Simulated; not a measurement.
# Direct or indirect: AlP (F-43m)

Space group F-43m (No. 216). a = 5.451 Å, b = 5.451 Å, c = 5.451 Å, α = 90.00°, β = 90.00°, γ = 90.00°
| atom | site | symmetry | x | y | z |
| --- | --- | --- | --- | --- | --- |
| P | 4c | -43m | 0.2500 | 0.2500 | 0.2500 |
| Al | 4a | -43m | 0.0000 | 0.0000 | 0.0000 |

Method: PBE, independent particles, without spin-orbit coupling, line width 0.15 eV (Gaussian). The band structure gives a fundamental gap of 1.57 eV. The spectrum of vertical transitions near the edge:

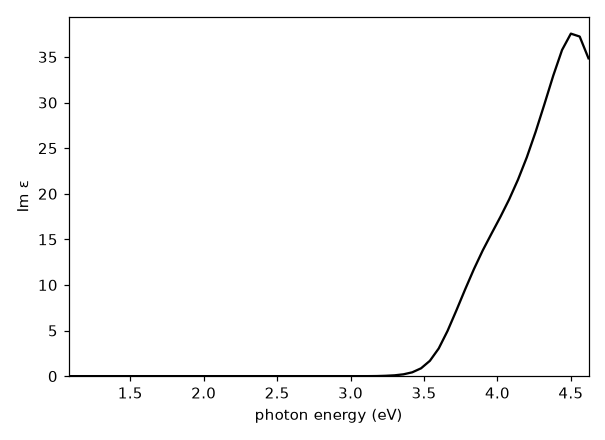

Q: Is the gap direct or indirect, and about where do vertical transitions set in?

A: Indirect, by the band path, whose least direct gap is 3.35 eV. The curves fit this: they stay near zero above 1.57 eV and rise only from about 3.3 eV, though a forbidden direct transition would look alike. Lines are broadened by 0.15 eV, which spreads the edge, and phonons, which would give weak absorption from the fundamental gap up, are left out.

Wall times of the underlying runs (PBE, AlP, 2 atoms, k-mesh 7×7×7, cutoff 420 eV), all on 4 threads of Arm Neoverse V1, shared host:

| run | dense mesh | wall time |
| --- | --- | --- |
| SCF and bands | – | 1.3 s |
| SCF and optical response | 12×12×12 | 4.9 s |
